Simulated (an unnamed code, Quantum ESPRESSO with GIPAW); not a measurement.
**Solid-state NMR of TlF by GIPAW**

Aim: the magnetic shielding of every site in TlF.

Main program and level: Quantum ESPRESSO with GIPAW 8.0dev (patched build); DFT, PBEsol, plane-wave PAW (pslibrary 1.0.0 recipes), scalar-relativistic, GIPAW; a patched development version of the program.

## Step 1: The starting structure

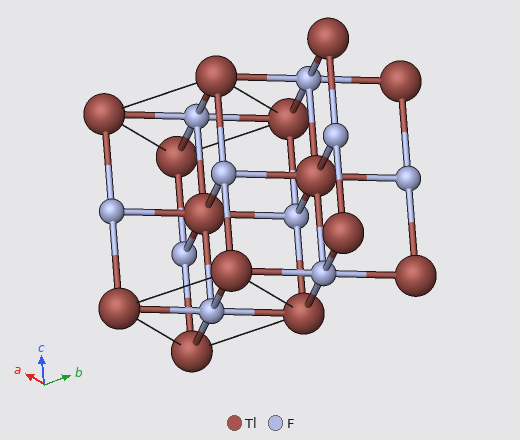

The cell as given, from a free direction (thallium brown, fluorine light blue). 1×2×1 cells are drawn. This picture shows the conventional cell, with its axes. Some periodic images of atoms are drawn too.

Structure file:

```cif
data_structure
_symmetry_space_group_name_H-M 'I4/mmm'
_symmetry_Int_Tables_number 139
_cell_length_a 3.8040
_cell_length_b 3.8040
_cell_length_c 6.1200
_cell_angle_alpha 90.000
_cell_angle_beta 90.000
_cell_angle_gamma 90.000
_cell_volume 88.56
loop_
_atom_site_label
_atom_site_type_symbol
_atom_site_symmetry_multiplicity
_atom_site_Wyckoff_symbol
_atom_site_fract_x
_atom_site_fract_y
_atom_site_fract_z
_atom_site_occupancy
Tl1 Tl 2 a 0.00000 0.00000 0.00000 1
F1 F 2 b 0.50000 0.50000 0.00000 1
```

The cell is an entry of the Crystallography Open Database; it need not be the form that is stable at ambient conditions.

A relaxation of the atoms beforehand (Quantum ESPRESSO with GIPAW) moved none by more than 0.003 Å.

## Step 2: The SCF step

GIPAW is a response on top of the ground state, so the wavefunctions come first. Their errors pass straight into the induced current, hence the tight threshold. No empty states are asked for: the response is solved without them. The mesh has a spacing of 0.18 Å⁻¹ at most. The PAW files were made with ld1.x from the pslibrary 1.0.0 recipes, with GIPAW reconstruction switched on (the recipe of F slightly mended, as the packaged one fails to give a sound file).

Input file scf.in:

```
&control
  calculation = 'scf'
  prefix = 'x'
  outdir = './tmp/'
  pseudo_dir = './'
/
&system
  ibrav = 0
  nat = 2
  ntyp = 2
  ecutwfc = 55
  ecutrho = 330
  nbnd = 10
/
&electrons
  conv_thr = 1.0d-10
  mixing_beta = 0.7
  electron_maxstep = 100
/
ATOMIC_SPECIES
  Tl 204.380 Tl.pbesol-dn-kjpaw_psl.1.0.0-gipaw.UPF
  F 18.998 F.pbesol-n-kjpaw_psl.1.0.0-gipaw.UPF
CELL_PARAMETERS angstrom
  -1.90200000 1.90200000 3.06000000
  1.90200000 -1.90200000 3.06000000
  1.90200000 1.90200000 -3.06000000
ATOMIC_POSITIONS crystal
  Tl 0.00000000 0.00000000 0.00000000
  F 0.50000000 0.50000000 0.00000000
K_POINTS automatic
  13 13 13 0 0 0
```

Run with:

```sh
$ mpirun -np 4 pw.x -nk 4 -in scf.in > scf.out
```

The program printed:

```text
using ibrav=0 with symmetry is DISCOURAGED, use correct ibrav instead

     bravais-lattice index     =            0
     lattice parameter (alat)  =       7.6991  a.u.
     unit-cell volume          =     298.8127 (a.u.)^3
     number of atoms/cell      =            2
     number of atomic types    =            2
     number of electrons       =        20.00
     number of Kohn-Sham states=           10
     kinetic-energy cutoff     =      55.0000  Ry
     charge density cutoff     =     330.0000  Ry
     scf convergence threshold =      1.0E-10
     mixing beta               =       0.7000
     number of iterations used =            8  plain     mixing
     Exchange-correlation= SLA-PW-PSX-PSC
                           (   1   4  10   8   0   0   0)
[...]
Tl               13.00   204.38000     Tl( 1.00)
     F                 7.00    18.99800     F ( 1.00)

     16 Sym. Ops., with inversion, found
[...]
number of k points=   196

     Number of k-points >= 100: set verbosity='high' to print them.

     Dense  grid:    30273 G-vectors     FFT dimensions: (  45,  45,  45)

     Smooth grid:    16447 G-vectors     FFT dimensions: (  40,  40,  40)

     Check: negative core charge=   -0.000001

     Initial potential from superposition of free atoms

     starting charge      19.9956, renormalised to      20.0000
     Starting wfcs are   13 randomized atomic wfcs

     Self-consistent Calculation

     iteration #  1     ecut=    55.00 Ry     beta= 0.70
     Davidson diagonalization with overlap
     ethr =  1.00E-02,  avg # of iterations =  1.0

     total energy              =    -884.53663663 Ry
     estimated scf accuracy    <       0.30800060 Ry

     iteration #  2     ecut=    55.00 Ry     beta= 0.70
     Davidson diagonalization with overlap
     ethr =  1.54E-03,  avg # of iterations =  4.4

     total energy              =    -884.52872907 Ry
     estimated scf accuracy    <       0.89317391 Ry

     iteration #  3     ecut=    55.00 Ry     beta= 0.70
     Davidson diagonalization with overlap
     ethr =  1.54E-03,  avg # of iterations =  3.1

     total energy              =    -884.69990524 Ry
     estimated scf accuracy    <       0.00297388 Ry

[...]
total energy              =    -884.70116903 Ry
[...]
iteration # 11     ecut=    55.00 Ry     beta= 0.70
     Davidson diagonalization with overlap
     ethr =  9.28E-10,  avg # of iterations =  2.2

     total energy              =    -884.70116906 Ry
     estimated scf accuracy    <          3.0E-09 Ry

     iteration # 12     ecut=    55.00 Ry     beta= 0.70
     Davidson diagonalization with overlap
     ethr =  1.50E-11,  avg # of iterations =  4.1

     End of self-consistent calculation
     [one-electron energies left out]

!    total energy              =    -884.70116906 Ry
     total all-electron energy =    -40680.391644 Ry
     estimated scf accuracy    <          2.9E-11 Ry

     The total energy is the sum of the following terms:
     one-electron contribution =     -46.51624534 Ry
     hartree contribution      =      40.20231440 Ry
     xc contribution           =     -41.56056429 Ry
     ewald contribution        =    -112.30626434 Ry
     one-center paw contrib.   =    -724.52040949 Ry

     convergence has been achieved in  12 iterations
[...]
JOB DONE.
```

The job ended after 29 s (4 MPI ranks of Arm Neoverse V2, shared host; peak memory 0.48 GiB).

It converged in 12 cycles to an estimated accuracy of 3e-11 Ry, on 196 irreducible k-points.

## Step 3: Shieldings

The job finds the current that a weak uniform field induces (applied as a long wave, q_gipaw) and the field that this current makes at each nucleus. On atoms with p or d valence electrons much of the paramagnetic part arises close to the nucleus, where the PAW partial waves rebuild the true states. pawproj makes the reconstruction use the PAW data sets' own projectors.

Input file nmr.in:

```
&inputgipaw
  job = 'nmr'
  prefix = 'x'
  tmp_dir = './tmp/'
  restart_mode = 'from_scratch'
  verbosity = 'low'
  q_gipaw = 0.01
  spline_ps = .true.
  conv_threshold = 1.0d-11
  use_nmr_macroscopic_shape = .false.
  pawproj(1) = .true.
  pawproj(2) = .true.
/
```

Run with:

```sh
$ mpirun -np 4 gipaw.x -in nmr.in > nmr.out
```

The program printed:

```text
[banner, memory and clock lines left out]
[a note of our patched build left out]

     Parallelizing q-star over 1 images

     IMPORTANT: XC functional enforced from input :
     Exchange-correlation= PBESOL
                           (   1   4  10   8   0   0   0)
     Any further DFT definition will be discarded
     Please, verify this is what you really want

     Check: negative core charge=   -0.000001
[...]
alpha_pv=     41.8591 eV

     spline_ps is .false., expect some extrapolation errors

     q-space interpolation up to    66.00 Rydberg

     GIPAW job: nmr
     NMR macroscopic correction: no
[...]
Computing the magnetic susceptibility     isolve=0    ethr=  0.1000E-10
     Starting from scratch
     k-point #    1 of   196      pool #  1    cpu time:       0.7
[...]
End of magnetic susceptibility calculation

     f-sum rule (1st term):
           -18.3998         -0.0000         -0.0000
            -0.0000        -18.3998         -0.0000
            -0.0000         -0.0000        -18.3985

     f-sum rule (2nd term):
            -0.3641         -0.0000         -0.0000
            -0.0000         -0.3641         -0.0000
            -0.0000         -0.0000         -0.3654

     f-sum rule (should be   -18.7611):
           -18.7639         -0.0000         -0.0000
            -0.0000        -18.7639         -0.0000
            -0.0000         -0.0000        -18.7639

[... susceptibilities left out ...]
     Contributions to the NMR chemical shifts: -------------------------------

     Macroscopic shape contribution in ppm:                    0.00
             0.0000          0.0000          0.0000
             0.0000          0.0000          0.0000
             0.0000          0.0000          0.0000

     Core contribution in ppm:

     Atom  1  Tl  pos: (  0.000000  0.000000  0.000000)  core sigma:       10872.06
     Atom  2  F   pos: (  0.000000  0.000000  0.751074)  core sigma:         305.83

     Bare contribution in ppm:

     Atom  1  Tl  pos: (  0.000000  0.000000  0.000000)  bare sigma:         128.67
[...]
Atom  2  F   pos: (  0.000000  0.000000  0.751074)  bare sigma:          59.23
[...]
Diamagnetic contribution in ppm:

     Atom  1  Tl  pos: (  0.000000  0.000000  0.000000)  dia sigma:          31.75
[...]
Atom  2  F   pos: (  0.000000  0.000000  0.751074)  dia sigma:          42.38
[...]
Paramagnetic contribution in ppm:

     Atom  1  Tl  pos: (  0.000000  0.000000  0.000000)  para sigma:         411.87
[...]
Atom  2  F   pos: (  0.000000  0.000000  0.751074)  para sigma:          88.72
[...]
Paramagnetic US occ-occ contribution in ppm:

     Atom  1  Tl  pos: (  0.000000  0.000000  0.000000)  para_oo sigma:          -4.45
[...]
Atom  2  F   pos: (  0.000000  0.000000  0.751074)  para_oo sigma:           0.14
[...]
Paramagnetic US L_R Q_R contribution in ppm:

     Atom  1  Tl  pos: (  0.000000  0.000000  0.000000)  para_lq sigma:       -2034.06
[...]
Atom  2  F   pos: (  0.000000  0.000000  0.751074)  para_lq sigma:        -356.00
[...]
Total NMR chemical shifts in ppm: ---------------------------------------
     (adopting the Simpson convention for anisotropy and asymmetry)-----------

     Atom  1  Tl  pos: (  0.000000  0.000000  0.000000)  Total sigma:        9405.84
          9521.8999          0.0000          0.0000
             0.0000       9521.8999          0.0000
             0.0000          0.0000       9173.7139

     Tl      1    anisotropy:   -348.19    eta:    0.0000
[...]
Atom  2  F   pos: (  0.000000  0.000000  0.751074)  Total sigma:         140.30
           121.7324          0.0000          0.0000
            -0.0000        121.7324          0.0000
            -0.0000          0.0000        177.4212

     F       2    anisotropy:     55.69    eta:    0.0000
[...]
```

The job ended after 8.4 min (4 MPI ranks; peak memory 0.28 GiB; 33 min of CPU time).

The f-sum rule is met to 0.0028 of 18.8 (0.01 %). Converged shieldings require that this miss be small, but a small miss does not prove them.

From the symmetric part of each tensor, with principal values σ11 ≤ σ22 ≤ σ33: σ_iso is their mean, the span is σ33 − σ11 and the skew 3(σ_iso − σ22)/span. (gipaw.x prints an anisotropy in another convention.)

```
site  atom no.  atoms in cell  σ_iso (ppm)  span (ppm)   skew
  Tl         1              1         9406         348  -1.00
   F         2              1        140.3        55.7   1.00
```

The macroscopic shape term is switched off. For a spherical sample the valence susceptibility of this run would add about 12 ppm to every site, a rough estimate, since the susceptibility converges slowly and lacks part of the PAW terms. Differences within the crystal don't depend on it, but shieldings of different compounds can't be compared to better than a few ppm without it.

An axis of order three or more runs through Tl and F, so two principal values coincide and the skew is ±1. In this run the largest span among the lighter atoms is that of F (site symmetry 4/mmm), with principal values 121.7, 121.7 and 177.4 ppm.

How the isotropic values are made up (ppm). The core part is that of the free atom's core; bare is the current of the smooth valence states; the last two are what the PAW spheres add to the diamagnetic and the paramagnetic current:

```
site     core   bare  reconstruction, dia  reconstruction, para
  Tl  10872.1  128.7                 31.7               -1626.6
   F    305.8   59.2                 42.4                -267.1
```

## Step 4: Sites, surroundings and shifts

Covalently bonded atoms count as neighbours within 1.18 times the sum of their radii. Otherwise a cation's neighbours lie within 1.2 times its shortest bond (1.3 for large cations, each anion's radius taken off where they differ), and an anion's are the cations that count it.

```
site  atom no.  atoms in cell  surroundings     bonds (Å)  σ_iso (ppm)
  Tl         1              1          TlF6  2.69 to 3.06         9406
   F         2              1  bound to Tl6  2.69 to 3.06        140.3
```

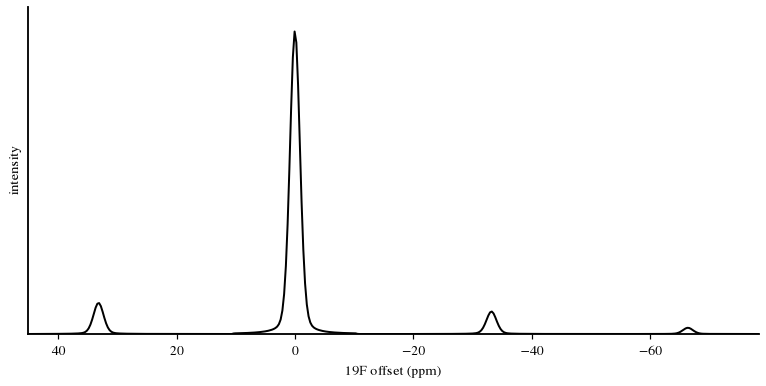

Simulated spectrum: 19F MAS at 25 kHz, 18.8 T (753.5 MHz), lines broadened by 2 ppm; the axis counts ppm from the isotropic position of F, as −Δσ; rigid lattice, with dipolar and J couplings left out. Lines over 1.5 % of the strongest (ppm: area): 33.2: 0.10, 0.0: 1.00, -33.2: 0.07, -66.4: 0.02. Spinning sidebands lie 33.2 ppm apart.

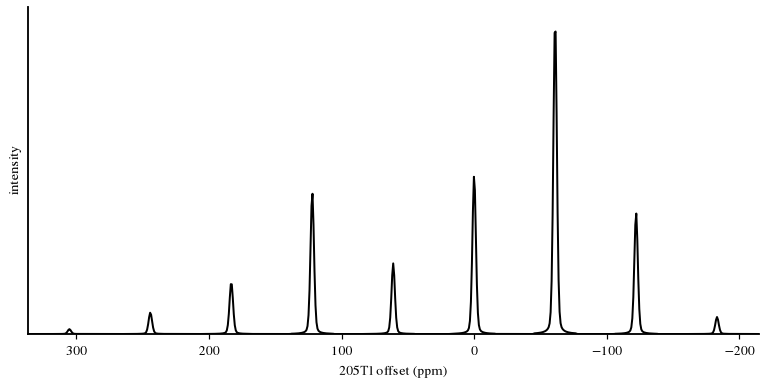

Simulated spectrum: 205Tl MAS at 25 kHz, 16.4 T (409.6 MHz), lines broadened by 3 ppm; the axis counts ppm from the isotropic position of Tl, as −Δσ; rigid lattice, with dipolar and J couplings left out. Lines over 1.5 % of the strongest (ppm: area): 244: 0.07, 183: 0.16, 122: 0.44, 61: 0.21, 0: 0.50, -61: 1.00, -122: 0.38, -183: 0.05. Spinning sidebands lie 61.0 ppm apart.

## Step 5: Other settings and structures

Each row names what was changed: another mesh tests the sampling of the zone; another cutoff tests the basis; GIPAW's default projectors test the reconstruction.

Changes of σ_iso (ppm) against the run above (PBEsol, cutoffs 55 and 330 Ry, mesh 13×13×13, 35 min). Times are CPU times of pw.x and gipaw.x together, on 4 MPI ranks of Arm Neoverse V2, shared host; on a shared host they are rough. A run is marked as doubtful where the f-sum miss passes 0.015 electrons, or that much for each three atoms in larger cells (with Tl, Pb, Hg, Bi or Sn a third of that, or a mesh spacing over 0.26 Å⁻¹), or where the susceptibility is unphysically large.

```
                   run  CPU time  f-sum miss     Tl     F
         mesh 16×16×16    60 min      0.0028   +0.0  -0.0
 cutoffs 45 and 320 Ry    28 min      0.0032   -1.5  -0.3
   mesh 8×8×8 (marked)    10 min      0.0036   -0.7  -3.6
GIPAW's own projectors    33 min      0.0028  +12.7  -0.3
```

The largest move is +12.7 ppm, on Tl, from GIPAW's own projectors.

## Step 6: Outcome

```json
{
  "19F shielding without shape term": "140.3 ppm",
  "205Tl shielding without shape term": "9406 ppm"
}
```

19F has one site (bound to Tl6), with isotropic shielding 140.3 ppm (shape term left out). A shift needs a reference, δ = σ_ref − σ, fixed on measured compounds; for 19F of this kind at this level too few were at hand, or they scattered too widely about a line, so none is given. Going to mesh 16×16×16 changes no isotropic shielding by more than 0.033 ppm, so the main run is converged in that respect. A higher cutoff was not carried through on these files. The cheaper run with cutoffs 45 and 320 Ry takes about 80 % of the time and is off by 0.32 ppm on F, and by 1.5 ppm at most. Spin-orbit coupling is missing, which matters for Tl and for the light atoms bound to such centres. The scalar-relativistic files are used with non-relativistic response operators, which weighs most on the heavy atoms' own shieldings. This build of gipaw.x prints that it is not audited and that its numbers are no references by themselves. It also reports spline_ps as false although the input sets it; why was not traced.

[Banner, clock, file and message-heading lines were taken out of the pw.x and gipaw.x logs.]

[Logs are printed without paths, hosts, clocks, repeated set-up lines and the standing remarks that a program may print on its own settings, such as how far it seeks lower states.]

[Hosts, paths, dates, database ids (printed as entryN), source tags and the programs' standing remarks are cut or masked in the printed files.]

[Where no reference line passes its bar on scatter, no shift is given, so a measured shift of this compound may stand uncompared.]
